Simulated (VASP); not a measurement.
# TiSb2: structure and properties in VASP, part 5 of 6

What structure and properties does LDA give TiSb2, and how near are they to the measured ones? The start is a cell from a database of measured crystal structures.

VASP 6.6.1, plane waves and PAW; the level of theory is named at each step.

So far. Step 13 (Volume scan with LDA, volume scale 1.04): The run ends at a pressure of -3.87 GPa, with forces up to 0.033 eV/Å.

## (14) Volume scan with LDA, volume scale 1.06

Level of this step: LDA; plane waves and PAW (Ti_sv, Sb) (VASP).

A prediction first. A parabola through the 6 pressures of evenly scaled cells so far, P = -0.04 -107.3 t +252 t² GPa with t = ln(V/V₁) and V₁ the volume at scale 1, gives -5.44 GPa at t = +0.0583.

The input, INCAR:

```
SYSTEM = TiSb2
PREC = Accurate
ENCUT = 400
EDIFF = 1E-06
NELM = 100
ISMEAR = 0
SIGMA = 0.05
LREAL = .FALSE.
ALGO = Normal
GGA = CA
NBANDS = 28
LASPH = .TRUE.
LORBIT = 11
LWAVE = .FALSE.
LCHARG = .FALSE.
KPAR = 4
ISIF = 2
```

The input, POSCAR:

```
TiSb2
1.0
   -3.3519606968      3.3519606968      2.8994565220
    3.3519606968     -3.3519606968      2.8994565220
    3.3519606968      3.3519606968     -2.8994565220
Ti Sb
2 4
Direct
    0.2500000000      0.2500000000      0.0000000000
    0.7500000000      0.7500000000      0.0000000000
    0.6533027737      0.1533027737      0.8066055473
    0.1533027737      0.3466972263      0.5000000000
    0.3466972263      0.8466972263      0.1933944527
    0.8466972263      0.6533027737      0.5000000000
```

The input, KPOINTS:

```
Automatic mesh
0
Gamma
5 5 5
0 0 0
```

PAW data sets: Ti_sv and Sb (LDA family, release 64).

Command:

```bash
> mpirun -np 4 vasp_std
```

What it wrote:

```text
[... set-up lines as in an earlier step ...]
 entering main loop
       N       E                     dE             d eps       ncg     rms          rms(c)
DAV:   1     0.392145172725E+03    0.39215E+03   -0.16930E+04  1024   0.126E+03
DAV:   2     0.920548209803E+01   -0.38294E+03   -0.37380E+03  1084   0.382E+02
DAV:   3    -0.374247104743E+02   -0.46630E+02   -0.45823E+02  1708   0.119E+02
DAV:   4    -0.415134178734E+02   -0.40887E+01   -0.40668E+01  1520   0.306E+01
[...]
DAV:  11    -0.391523260320E+02    0.16871E-03   -0.20060E-03  1412   0.318E-01    0.598E-02
DAV:  12    -0.391523155528E+02    0.10479E-04   -0.14936E-04  1420   0.711E-02    0.472E-03
DAV:  13    -0.391523157807E+02   -0.22788E-06   -0.53109E-06  1240   0.147E-02
   1 F= -.39152316E+02 E0= -.39151390E+02  d E =-.185076E-02
```

It took 12 s on 4 MPI ranks of Intel Xeon Platinum 8259CL at 2.50GHz (Skylake/Cascade Lake), shared host; peak memory 0.74 GiB; 44 s of CPU time.

OUTCAR, selected parts (step 14):

```text
  Total       -4.6695065     -4.6695065     -4.0567743      0.0000000     -0.0000000     -0.0000000
  in kB      -57.4125897    -57.4125897    -49.8789160      0.0000000     -0.0000000     -0.0000000
  external PRESSURE =     -54.9013651 kB  Pullay stress =       0.0000000 kB

 POSITION                                       TOTAL-FORCE (eV/Angst)
 -----------------------------------------------------------------------------------
      0.00000      0.00000      1.44973        -0.000000     -0.000000     -0.000000
      0.00000      0.00000      4.34918        -0.000000      0.000000     -0.000000
      1.02773      4.37969      0.00000        -0.032278     -0.032278      0.000000
      2.32423      1.02773      0.00000         0.032278     -0.032278     -0.000000
      2.32423     -1.02773      2.89946         0.032278      0.032278     -0.000000
      1.02773      2.32423      2.89946        -0.032278      0.032278     -0.000000
 -----------------------------------------------------------------------------------
    total drift:                                0.000000     -0.000000      0.000000

  FREE ENERGIE OF THE ION-ELECTRON SYSTEM (eV)
  ---------------------------------------------------
  free  energy   TOTEN  =       -39.1523157807 eV

  energy  without entropy=      -39.1504650236  energy(sigma->0) =      -39.15139040

[... 1 part as in an earlier step ...]

[... 2 further parts left out ...]
[key lines of the parts left out:]
E-fermi :   9.5173
```

The pressure falls from -3.87 to -5.49 GPa. The parabola predicted -5.44 GPa, +0.05 GPa off.

## (15) Comparing the runs

Times are for 4 MPI ranks of Intel Xeon Platinum 8259CL at 2.50GHz (Skylake/Cascade Lake), shared host. Results by setting:

```tsv
no.	volume scale	energy above the lowest point (meV/atom)	pressure (GPa)	time	memory (GiB)
1	0.94	28.79	7.572	12 s	0.72
2	0.96	12.6	4.750	11 s	0.73
3	0.98	3.24	2.225	11 s	0.75
4	1	0	-0.03743	12 s	0.73
5	1.02	2.22	-2.060	11 s	0.75
6	1.04	9.4	-3.871	12 s	0.75
7	1.06	20.92	-5.490	12 s	0.74
```

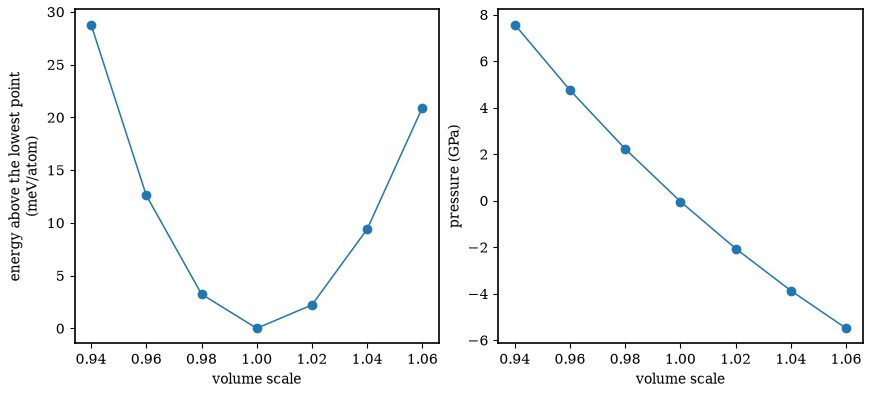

The series as plots.

## (16) Fit for LDA

This step: Birch-Murnaghan fit, LDA; plane waves and PAW (VASP 6.6.1).

This step runs nothing: it gathers the runs above.

Numbers from this step:

```
pressure derivative of the bulk modulus : 4.516
r.m.s. error of the fit                 : 8.40e-6 eV/atom
minimum inside the sampled range        : yes
bulk modulus                            : 106.3 GPa
equilibrium volume of the fit           : 20.52 Å³/atom
```

Energy above the fitted minimum against volume:

```tsv
volume (Å³/atom)	energy above the fitted minimum (eV/atom)
19.259	0.0288
19.669	0.0126
20.079	0.00326
20.489	1.9e-5
20.899	0.00224
21.308	0.00942
21.718	0.0209
```

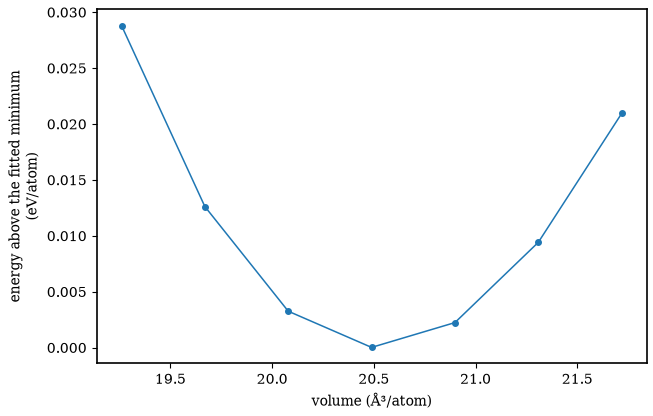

Energy above the fitted minimum, plotted against volume.

The fitted volume lies +0.15 % from the relaxed one. At a finite cutoff and mesh the minimum of the energy and the zero of the stress don't quite coincide, and the relaxation stops at a threshold. The atoms bear forces along the scan, since they were held; freeing them would lower the modulus.

## (17) Zone-centre phonons (LDA)

This step: LDA; plane waves and PAW (Ti_sv, Sb) (VASP 6.6.1).

Zone-centre modes test whether the atoms sit at a minimum within this cell. IBRION = 8 takes the force constants from linear response, which needs tightly converged orbitals.

The input, INCAR:

```
SYSTEM = TiSb2
PREC = Accurate
ENCUT = 400
EDIFF = 1E-08
NELM = 100
ISMEAR = 1
SIGMA = 0.2
LREAL = .FALSE.
ALGO = Normal
GGA = CA
NBANDS = 28
LASPH = .TRUE.
LORBIT = 11
LWAVE = .FALSE.
LCHARG = .FALSE.
KPAR = 4
IBRION = 8
ISIF = 2
```

POSCAR: that of step 14 with these lines changed.

```diff
@@ -2,5 +2,5 @@
 1.0
-   -3.3519606968      3.3519606968      2.8994565220
-    3.3519606968     -3.3519606968      2.8994565220
-    3.3519606968      3.3519606968     -2.8994565220
+   -3.2874838596      3.2874838596      2.8436838555
+    3.2874838596     -3.2874838596      2.8436838555
+    3.2874838596      3.2874838596     -2.8436838555
 Ti Sb
```

The input, KPOINTS:

```
Automatic mesh
0
Gamma
7 7 7
0 0 0
```

Command:

```bash
> mpirun -np 4 vasp_std
```

What it wrote:

```text
[... set-up lines as in an earlier step ...]
 entering main loop
       N       E                     dE             d eps       ncg     rms          rms(c)
DAV:   1     0.393126226168E+03    0.39313E+03   -0.16945E+04  2264   0.127E+03
DAV:   2     0.905210253493E+01   -0.38407E+03   -0.37496E+03  2416   0.386E+02
DAV:   3    -0.370304082711E+02   -0.46083E+02   -0.45220E+02  3720   0.119E+02
DAV:   4    -0.413300316436E+02   -0.42996E+01   -0.42791E+01  3496   0.315E+01
DAV:   5    -0.415769840189E+02   -0.24695E+00   -0.24687E+00  3252   0.613E+00    0.146E+01
DAV:   6    -0.404922674471E+02    0.10847E+01   -0.30640E+01  3224   0.345E+01    0.773E+00
DAV:   7    -0.394057306421E+02    0.10865E+01   -0.10920E+01  3176   0.200E+01    0.509E+00
DAV:   8    -0.392705743753E+02    0.13516E+00   -0.94866E-01  2828   0.677E+00    0.650E-01
DAV:   9    -0.392702046744E+02    0.36970E-03   -0.46972E-02  3448   0.168E+00    0.451E-01
DAV:  10    -0.392695942256E+02    0.61045E-03   -0.61961E-03  3388   0.728E-01    0.732E-02
DAV:  11    -0.392695448489E+02    0.49377E-04   -0.76136E-04  3032   0.227E-01    0.536E-02
DAV:  12    -0.392695391398E+02    0.57091E-05   -0.92341E-05  3420   0.595E-02    0.495E-03
DAV:  13    -0.392695393545E+02   -0.21468E-06   -0.25534E-06  3140   0.122E-02    0.217E-03
DAV:  14    -0.392695393565E+02   -0.19804E-08   -0.15710E-07  3156   0.245E-03    0.928E-04
DAV:  15    -0.392695393543E+02    0.22042E-08   -0.36428E-08  2460   0.111E-03
   1 F= -.39269539E+02 E0= -.39272380E+02  d E =0.852271E-02
 Linear response reoptimize wavefunctions to high precision
DAV:   1    -0.392695393579E+02   -0.36480E-08   -0.45890E-09  1932   0.439E-04
DAV:   2    -0.392695393581E+02   -0.12824E-09   -0.77077E-10  1568   0.208E-04
DAV:   3    -0.392695393581E+02    0.27285E-11   -0.28176E-10  1568   0.118E-04
 Linear response DOF=           4
 Linear response progress:
  Degree of freedom:   1/  4
       N       E                     dE             d eps       ncg     rms          rms(c)
RMM:   1    -0.775938327876E+00   -0.77594E+00    0.80467E+00  5609   0.108E+02
RMM:   2    -0.715528628595E+00    0.60410E-01   -0.50811E-01 10516   0.491E+00    0.156E-01
RMM:   3    -0.715559022558E+00   -0.30394E-04   -0.26506E-02 11987   0.111E+00    0.672E-02
RMM:   4    -0.716479615922E+00   -0.92059E-03   -0.97984E-03 14287   0.474E-01    0.244E-02
RMM:   5    -0.717386267370E+00   -0.90665E-03   -0.32380E-03 14500   0.215E-01    0.169E-02
RMM:   6    -0.717669409587E+00   -0.28314E-03   -0.78702E-04 14732   0.103E-01    0.142E-02
RMM:   7    -0.717811145460E+00   -0.14174E-03   -0.24506E-04 14512   0.591E-02    0.126E-02
RMM:   8    -0.718319212522E+00   -0.50807E-03   -0.84644E-05 13453   0.427E-02    0.408E-03
RMM:   9    -0.718245853022E+00    0.73359E-04   -0.42822E-05 14586   0.239E-02    0.167E-03
RMM:  10    -0.718208591914E+00    0.37261E-04   -0.24695E-05 14727   0.154E-02    0.831E-04
RMM:  11    -0.718163253792E+00    0.45338E-04   -0.13534E-05 14372   0.106E-02    0.504E-04
RMM:  12    -0.718174977283E+00   -0.11723E-04   -0.10237E-05 14808   0.763E-03    0.295E-04
RMM:  13    -0.718181956593E+00   -0.69793E-05   -0.75025E-06 14646   0.539E-03    0.192E-04
RMM:  14    -0.718182046696E+00   -0.90103E-07   -0.60653E-06 14705   0.414E-03    0.189E-04
RMM:  15    -0.718182131245E+00   -0.84549E-07   -0.50693E-06 14636   0.331E-03    0.236E-04
RMM:  16    -0.718184971536E+00   -0.28403E-05   -0.40726E-06 14344   0.278E-03    0.192E-04
RMM:  17    -0.718186430194E+00   -0.14587E-05   -0.35777E-06 14163   0.236E-03    0.139E-04
RMM:  18    -0.718186515406E+00   -0.85211E-07   -0.31137E-06 14686   0.202E-03    0.138E-04
RMM:  19    -0.718186516392E+00   -0.98615E-09   -0.28106E-06 14719   0.178E-03    0.140E-04
RMM:  20    -0.718186672115E+00   -0.15572E-06   -0.24421E-06 14305   0.160E-03    0.168E-04
RMM:  21    -0.718186904689E+00   -0.23257E-06   -0.22021E-06 13616   0.149E-03    0.126E-04
RMM:  22    -0.718187305174E+00   -0.40048E-06   -0.18791E-06 13676   0.138E-03    0.769E-05
RMM:  23    -0.718187544813E+00   -0.23964E-06   -0.17523E-06 14069   0.125E-03    0.542E-05
RMM:  24    -0.718187733488E+00   -0.18868E-06   -0.15144E-06 14525   0.114E-03    0.468E-05
RMM:  25    -0.718187830423E+00   -0.96935E-07   -0.14091E-06 14679   0.107E-03    0.427E-05
RMM:  26    -0.718187925404E+00   -0.94981E-07   -0.12333E-06 14268   0.100E-03    0.356E-05
RMM:  27    -0.718187993913E+00   -0.68509E-07   -0.11419E-06 13856   0.969E-04    0.139E-05
RMM:  28    -0.718188064709E+00   -0.70796E-07   -0.99370E-07 14191   0.907E-04    0.531E-06
RMM:  29    -0.718188051920E+00    0.12789E-07   -0.93675E-07 15084   0.853E-04    0.692E-06
RMM:  30    -0.718188076072E+00   -0.24152E-07   -0.84450E-07 15284   0.810E-04    0.944E-06
RMM:  31    -0.718188073221E+00    0.28506E-08   -0.80570E-07 15047   0.775E-04    0.102E-05
RMM:  32    -0.718188093686E+00   -0.20464E-07   -0.70103E-07 15137   0.744E-04    0.111E-05
RMM:  33    -0.718188101366E+00   -0.76800E-08   -0.65830E-07 15095   0.715E-04    0.136E-05
RMM:  34    -0.718188112336E+00   -0.10971E-07   -0.57760E-07 14923   0.688E-04    0.155E-05
RMM:  35    -0.718188129563E+00   -0.17227E-07   -0.53224E-07 14809   0.663E-04    0.166E-05
RMM:  36    -0.718188139991E+00   -0.10428E-07   -0.44731E-07 14806   0.638E-04    0.162E-05
 first order change of Fermi-energy  -0.30108E-03
 force on displaced ion       1 direction 1 : -10.469  -0.000   0.000
 Linear response progress:
  Degree of freedom:   2/  4
       N       E                     dE             d eps       ncg     rms          rms(c)
RMM:   1    -0.648203102414E+00   -0.64820E+00    0.23298E+01  2958   0.112E+02
RMM:   2    -0.594258719099E+00    0.53944E-01   -0.51400E-01  5158   0.462E+00    0.194E-01
RMM:   3    -0.593662152616E+00    0.59657E-03   -0.29911E-02  5788   0.113E+00    0.888E-02
RMM:   4    -0.595305816417E+00   -0.16437E-02   -0.17526E-02  7080   0.484E-01    0.358E-02
RMM:   5    -0.596246301477E+00   -0.94049E-03   -0.22662E-03  7028   0.183E-01    0.102E-02
RMM:   6    -0.596380171155E+00   -0.13387E-03   -0.10283E-03  7264   0.958E-02    0.981E-03
RMM:   7    -0.596654198068E+00   -0.27403E-03   -0.24527E-04  7049   0.537E-02    0.447E-03
RMM:   8    -0.596739072015E+00   -0.84874E-04   -0.95429E-05  7156   0.314E-02    0.171E-03
RMM:   9    -0.596766388407E+00   -0.27316E-04   -0.41267E-05  7158   0.187E-02    0.975E-04
RMM:  10    -0.596739102736E+00    0.27286E-04   -0.23116E-05  7296   0.112E-02    0.496E-04
RMM:  11    -0.596725899371E+00    0.13203E-04   -0.14337E-05  7491   0.748E-03    0.467E-04
RMM:  12    -0.596732702499E+00   -0.68031E-05   -0.10863E-05  7119   0.519E-03    0.222E-04
RMM:  13    -0.596737301017E+00   -0.45985E-05   -0.83585E-06  7230   0.383E-03    0.148E-04
RMM:  14    -0.596739136231E+00   -0.18352E-05   -0.71162E-06  6995   0.302E-03    0.723E-05
RMM:  15    -0.596738661218E+00    0.47501E-06   -0.63492E-06  7264   0.242E-03    0.268E-05
RMM:  16    -0.596738724070E+00   -0.62852E-07   -0.53460E-06  7381   0.202E-03    0.386E-05
RMM:  17    -0.596738873046E+00   -0.14898E-06   -0.50177E-06  7112   0.177E-03    0.198E-05
RMM:  18    -0.596738981102E+00   -0.10806E-06   -0.42298E-06  7193   0.157E-03    0.114E-05
RMM:  19    -0.596739153912E+00   -0.17281E-06   -0.39615E-06  7535   0.140E-03    0.161E-05
RMM:  20    -0.596739030566E+00    0.12335E-06   -0.34704E-06  7032   0.130E-03    0.872E-06
RMM:  21    -0.596739052799E+00   -0.22234E-07   -0.32331E-06  7424   0.119E-03    0.548E-06
RMM:  22    -0.596739154603E+00   -0.10180E-06   -0.30117E-06  7634   0.111E-03    0.106E-05
RMM:  23    -0.596739244528E+00   -0.89925E-07   -0.26747E-06  7335   0.104E-03    0.258E-05
RMM:  24    -0.596739305771E+00   -0.61243E-07   -0.24796E-06  7566   0.980E-04    0.292E-05
RMM:  25    -0.596739357936E+00   -0.52165E-07   -0.22959E-06  7299   0.934E-04    0.277E-05
RMM:  26    -0.596739400895E+00   -0.42959E-07   -0.21073E-06  7564   0.888E-04    0.318E-05
RMM:  27    -0.596739435660E+00   -0.34765E-07   -0.19248E-06  7563   0.850E-04    0.372E-05
RMM:  28    -0.596739486273E+00   -0.50613E-07   -0.18118E-06  7552   0.814E-04    0.401E-05
RMM:  29    -0.596739510839E+00   -0.24565E-07   -0.16876E-06  7530   0.783E-04    0.423E-05
RMM:  30    -0.596739514615E+00   -0.37765E-08   -0.15760E-06  7377   0.757E-04    0.473E-05
RMM:  31    -0.596739531926E+00   -0.17310E-07   -0.14470E-06  7654   0.731E-04    0.510E-05
RMM:  32    -0.596739547222E+00   -0.15296E-07   -0.13552E-06  7659   0.707E-04    0.541E-05
RMM:  33    -0.596739563225E+00   -0.16003E-07   -0.12716E-06  7531   0.685E-04    0.559E-05
 first order change of Fermi-energy   0.16363E-03
 force on displaced ion       1 direction 3 :   0.000   0.000  -9.588
 Linear response progress:
  Degree of freedom:   3/  4
       N       E                     dE             d eps       ncg     rms          rms(c)
RMM:   1    -0.340010999338E-01   -0.34001E-01   -0.11599E-02 11020   0.129E+00
RMM:   2    -0.297001543222E-01    0.43009E-02   -0.70479E-03 12165   0.335E-01    0.647E-02
RMM:   3    -0.297745752562E-01   -0.74421E-04   -0.13633E-03 13453   0.138E-01    0.391E-02
RMM:   4    -0.297964147047E-01   -0.21839E-04   -0.28226E-04 12755   0.744E-02    0.206E-02
RMM:   5    -0.298239235870E-01   -0.27509E-04   -0.94462E-05 13535   0.425E-02    0.546E-03
RMM:   6    -0.298257758338E-01   -0.18522E-05   -0.37358E-05 14624   0.207E-02    0.315E-03
RMM:   7    -0.298307823916E-01   -0.50066E-05   -0.90556E-06 14876   0.105E-02    0.107E-03
RMM:   8    -0.298311182677E-01   -0.33588E-06   -0.49305E-06 15142   0.595E-03    0.600E-04
RMM:   9    -0.298326059007E-01   -0.14876E-05   -0.18895E-06 14677   0.362E-03    0.256E-04
RMM:  10    -0.298331979928E-01   -0.59209E-06   -0.42286E-07 15274   0.220E-03    0.107E-04
RMM:  11    -0.298333487185E-01   -0.15073E-06   -0.82716E-07 15209   0.132E-03    0.662E-05
RMM:  12    -0.298334890893E-01   -0.14037E-06   -0.52469E-07 15266   0.837E-04    0.269E-05
RMM:  13    -0.298335757234E-01   -0.86634E-07   -0.44973E-07 15038   0.555E-04    0.190E-05
RMM:  14    -0.298335466200E-01    0.29103E-07   -0.26264E-07 15275   0.380E-04    0.155E-05
RMM:  15    -0.298335675097E-01   -0.20890E-07   -0.20804E-07 15039   0.278E-04    0.130E-05
RMM:  16    -0.298335954811E-01   -0.27971E-07   -0.10475E-07 14853   0.214E-04    0.476E-06
RMM:  17    -0.298335882615E-01    0.72196E-08   -0.95695E-08 15050   0.171E-04    0.631E-06
 first order change of Fermi-energy   0.49443E-01
 force on displaced ion       3 direction 1 :  -8.899  -0.361   0.000
 Linear response progress:
  Degree of freedom:   4/  4
       N       E                     dE             d eps       ncg     rms          rms(c)
RMM:   1    -0.323678256670E-01   -0.32368E-01   -0.39965E-03 10916   0.121E+00
RMM:   2    -0.297380662794E-01    0.26298E-02   -0.63160E-03 11724   0.307E-01    0.446E-02
RMM:   3    -0.298711879900E-01   -0.13312E-03   -0.11123E-03 13706   0.112E-01    0.259E-02
RMM:   4    -0.299598339630E-01   -0.88646E-04   -0.19011E-04 13652   0.553E-02    0.443E-03
RMM:   5    -0.299579964122E-01    0.18376E-05   -0.61569E-05 14511   0.249E-02    0.302E-03
RMM:   6    -0.299646822627E-01   -0.66859E-05   -0.14686E-05 14660   0.128E-02    0.946E-04
RMM:   7    -0.299624519957E-01    0.22303E-05   -0.48186E-06 15055   0.698E-03    0.370E-04
RMM:   8    -0.299637181476E-01   -0.12662E-05   -0.11816E-06 14658   0.404E-03    0.187E-04
RMM:   9    -0.299639705533E-01   -0.25241E-06   -0.41968E-07 15144   0.234E-03    0.113E-04
RMM:  10    -0.299642185581E-01   -0.24800E-06    0.47705E-07 14854   0.143E-03    0.477E-05
RMM:  11    -0.299642150361E-01    0.35220E-08   -0.20783E-07 15088   0.890E-04    0.287E-05
RMM:  12    -0.299642671098E-01   -0.52074E-07   -0.31127E-08 15080   0.576E-04    0.818E-06
RMM:  13    -0.299642736724E-01   -0.65626E-08   -0.32290E-08 15289   0.383E-04    0.787E-06
 first order change of Fermi-energy  -0.10849E-03
 force on displaced ion       3 direction 3 :   0.001   0.001  -4.699
 Linear response finished
```

Wall time 8.9 min (4 MPI ranks); peak memory 2.3 GiB; 35 min of CPU time.

(Continued in part 6 of 6.)

[Lines on the potential files, build, host, timing and source positions are cut from VASP's logs without a mark.]

[Logs are printed without paths, hosts, clocks, repeated set-up lines and the standing remarks that a program may print on its own settings, such as how far it seeks lower states.]

[Hosts, paths, dates, database ids (printed as entryN), source tags and the programs' standing remarks are cut or masked in the printed files.]

[A measured line is paired with the nearest computed mode of its activity, which favours agreement.]

[In band tables of VASP the shares of atoms and orbitals are scaled to a sum of 1 inside the atoms' spheres.]
